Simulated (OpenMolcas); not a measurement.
**V³⁺: multiconfigurational calculation**

- system: V³⁺, among 6 point charges of −1 e at 1.63 Å, octahedron (Oh), whose field is part of the energies.
- method: state-averaged SS-CASPT2, IPEA shift 0.25, imaginary shift 0.1 hartree, closed shells 3s 3p correlated, active space 2 electrons in the shell 3d, basis ANO-RCC-VDZP, DKH2 scalar Hamiltonian, spin-orbit coupling by RASSI with atomic mean-field integrals (OpenMolcas)

**Input file**
```
&GATEWAY
Coord
1

V 0.0 0.0 0.0
Basis=ANO-RCC-VDZP
Group=XYZ
NoMove
AngMom=0.0 0.0 0.0
AMFI
XField
3 Angstrom 0
1.630000 0.000000 0.000000 -1.000000
0.000000 1.630000 0.000000 -1.000000
0.000000 0.000000 1.630000 -1.000000
&SEWARD
&RASSCF
FileOrb=start.orb
Symmetry=1
Spin=3
nActEl=2 0 0
Inactive=3 6
Ras2=5 0
CIRoot=10 10 1
SDav=10
CIMx=300
Iter=120 100
PrWF=0.3
OrbListing=Nothing
MaxOrb=0
>>> COPY $Project.JobIph JOB001
&RASSCF
FileOrb=start.orb
Symmetry=1
Spin=1
nActEl=2 0 0
Inactive=3 6
Ras2=5 0
CIRoot=15 15 1
SDav=15
CIMx=300
Iter=120 100
PrWF=0.3
OrbListing=Nothing
MaxOrb=0
>>> COPY $Project.JobIph JOB002
&RASSI
NrOfJobIphs=2 10 15
1 2 3 4 5 6 7 8 9 10
1 2 3 4 5 6 7 8 9 10 11 12 13 14 15
IphNames
JOB001
JOB002
EJob
SpinOrbit
DIPRint=1.0
SOCoupling=1000.0
Subsets=2
Property=9
'ANGMOM' 1 'ANGMOM' 2 'ANGMOM' 3 'MLTPL  1' 1 'MLTPL  1' 2 'MLTPL  1' 3
'AMFI' 1 'AMFI' 2 'AMFI' 3
SOProperty=3
'ANGMOM' 1 'ANGMOM' 2 'ANGMOM' 3
>>> COPY JOB001 $Project.JobIph
&CASPT2
Multistate=10 1 2 3 4 5 6 7 8 9 10
NoMult
Frozen=2 3
IPEA=0.25
Imaginary=0.1
MaxIter=60
WThr=0.0 0.3 0.05
PrWF=0.5
NoMix
>>> COPY JOB002 $Project.JobIph
&CASPT2
Multistate=15 1 2 3 4 5 6 7 8 9 10 11 12 13 14 15
NoMult
Frozen=2 3
IPEA=0.25
Imaginary=0.1
MaxIter=60
WThr=0.0 0.3 0.05
PrWF=0.5
NoMix
```

The file start.orb holds starting orbitals from an earlier step. A driver script formed the levels outside the program, from RASSI's spin-orbit matrix and the CASPT2 energies (for multi-state variants, the effective Hamiltonian), averaged over the components of each term or state. The log and the time are those of the CASPT2 step.

**The program's output (extracts)**
```
--- CASPT2 ---
Orbital specifications:
      -----------------------

      Symmetry species                           1   2
                                                ag  au
      Frozen orbitals                            2   3
      Inactive orbitals                          1   3
      Active orbitals                            5   0
      Secondary orbitals                         7  13
      Deleted orbitals                           0   0
      Number of basis functions                 15  19
Type of calculation                        SS-CASPT2
      Fock operator                              state-specific
      IPEA shift                                 0.25
      Real shift                                 0.00
      Imaginary shift                            0.10
      The input orbitals will be transformed to quasi-canonical
Reference energy:        -952.2504546842
      E2 (Non-variational):      -0.2127401232
      Shift correction:          -0.0000920506
      E2 (Variational):          -0.2128321737
      Total energy:            -952.4632868579
      Residual norm:              0.0000004114
      Reference weight:           0.96103
      Contributions to the CASPT2 correlation energy
      Active & Virtual Only:         -0.0043964521
      One Inactive Excited:          -0.0722859164
      Two Inactive Excited:          -0.1360577546
Reference energy:        -952.2504546842
      E2 (Non-variational):      -0.2126377575
      Shift correction:          -0.0000923791
      E2 (Variational):          -0.2127301367
      Total energy:            -952.4631848209
      Residual norm:              0.0000004209
      Reference weight:           0.96104
      Contributions to the CASPT2 correlation energy
      Active & Virtual Only:         -0.0044225082
      One Inactive Excited:          -0.0721622125
      Two Inactive Excited:          -0.1360530368
::    CASPT2 Root  1     Total energy:   -952.46328686
::    CASPT2 Root  2     Total energy:   -952.46318482
::    CASPT2 Root  3     Total energy:   -952.46315009
::    CASPT2 Root  4     Total energy:   -952.43282483
::    CASPT2 Root  5     Total energy:   -952.43281427
::    CASPT2 Root  6     Total energy:   -952.43142979
::    CASPT2 Root  7     Total energy:   -952.39546228
::    CASPT2 Root  8     Total energy:   -952.37646795
::    CASPT2 Root  9     Total energy:   -952.37646384
::    CASPT2 Root 10     Total energy:   -952.37548124
--- CASPT2 ---
Orbital specifications:
      -----------------------

      Symmetry species                           1   2
                                                ag  au
      Frozen orbitals                            2   3
      Inactive orbitals                          1   3
      Active orbitals                            5   0
      Secondary orbitals                         7  13
      Deleted orbitals                           0   0
      Number of basis functions                 15  19
Type of calculation                        SS-CASPT2
      Fock operator                              state-specific
      IPEA shift                                 0.25
      Real shift                                 0.00
      Imaginary shift                            0.10
      The input orbitals will be transformed to quasi-canonical
Reference energy:        -952.1839319409
      E2 (Non-variational):      -0.2239019345
      Shift correction:          -0.0001234034
      E2 (Variational):          -0.2240253379
      Total energy:            -952.4079572788
      Residual norm:              0.0000002317
      Reference weight:           0.95688
      Contributions to the CASPT2 correlation energy
      Active & Virtual Only:         -0.0092656173
      One Inactive Excited:          -0.0728103417
      Two Inactive Excited:          -0.1418259755
Reference energy:        -952.1839319409
      E2 (Non-variational):      -0.2237123310
      Shift correction:          -0.0001244186
      E2 (Variational):          -0.2238367496
      Total energy:            -952.4077686905
      Residual norm:              0.0000004843
      Reference weight:           0.95694
      Contributions to the CASPT2 correlation energy
      Active & Virtual Only:         -0.0092535204
      One Inactive Excited:          -0.0727536942
      Two Inactive Excited:          -0.1417051164
::    CASPT2 Root  1     Total energy:   -952.40795728
::    CASPT2 Root  2     Total energy:   -952.40776869
::    CASPT2 Root  3     Total energy:   -952.40766449
::    CASPT2 Root  4     Total energy:   -952.40243125
::    CASPT2 Root  5     Total energy:   -952.40241892
::    CASPT2 Root  6     Total energy:   -952.35964729
::    CASPT2 Root  7     Total energy:   -952.36063113
::    CASPT2 Root  8     Total energy:   -952.36064540
::    CASPT2 Root  9     Total energy:   -952.35532838
::    CASPT2 Root 10     Total energy:   -952.34491698
::    CASPT2 Root 11     Total energy:   -952.34488624
::    CASPT2 Root 12     Total energy:   -952.34473575
::    CASPT2 Root 13     Total energy:   -952.32329027
::    CASPT2 Root 14     Total energy:   -952.32325948
::    CASPT2 Root 15     Total energy:   -952.22917787
```

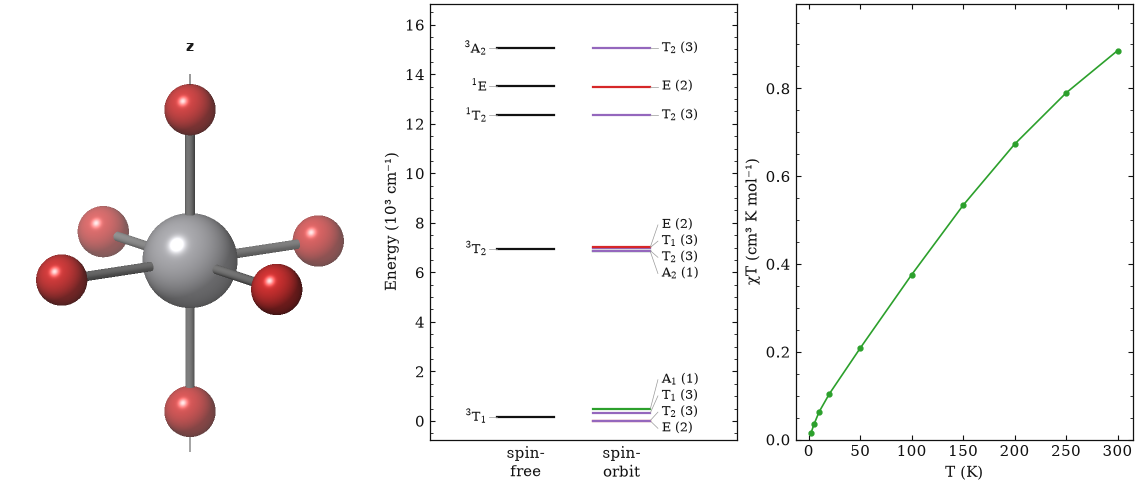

*V³⁺ (3d²) among 6 point charges of −1 e at 1.63 Å, arranged as: octahedron (Oh), with its levels and susceptibility. Labels give the representation in O, Td, D4 or D3 as the site allows (double group for half-integer spin) where it could be assigned and, in brackets, the degeneracy; spin-free states, where drawn, share the zero of the spin-orbit levels. Powder susceptibility by Van Vleck's formula.*

The ground level is E, doubly degenerate, 100 % from states of spin multiplicity 3. Its principal g values are all close to zero. The next level lies at 13 cm⁻¹ (T₂). The lowest spin-free state is ³T₁, from the free-ion F term; of the same spin there follow at 6,770 cm⁻¹ (³T₂) and 14,900 cm⁻¹ (³A₂) above it. χT is 0.0138 cm³ K mol⁻¹ at 2 K and 0.886 at 300 K, an effective moment of 2.66 μB.

**Summary**

```tsv
quantity	value
outcome	converged; degenerate states are split by up to 306 cm⁻¹
energy of the lowest spin-free term	−952.46321 hartree
energy of the lowest spin-orbit level	−952.46400 hartree
CASPT2 correlation energy	−0.2128 hartree
largest spread among components of a term	306.2 cm⁻¹
lowest reference weight	0.947
hardware	1 CPU thread, shared host
wall time	2.5 s
```

**Remarks**

The components of ³T2, which symmetry makes degenerate, are split by 306 cm⁻¹ in CASPT2, and those of 3 more by over 50 cm⁻¹. This is an artefact; the levels of such states rest on averages and are uncertain by about as much. Caveats: point charges lack covalency, field too small at true ligand charges.
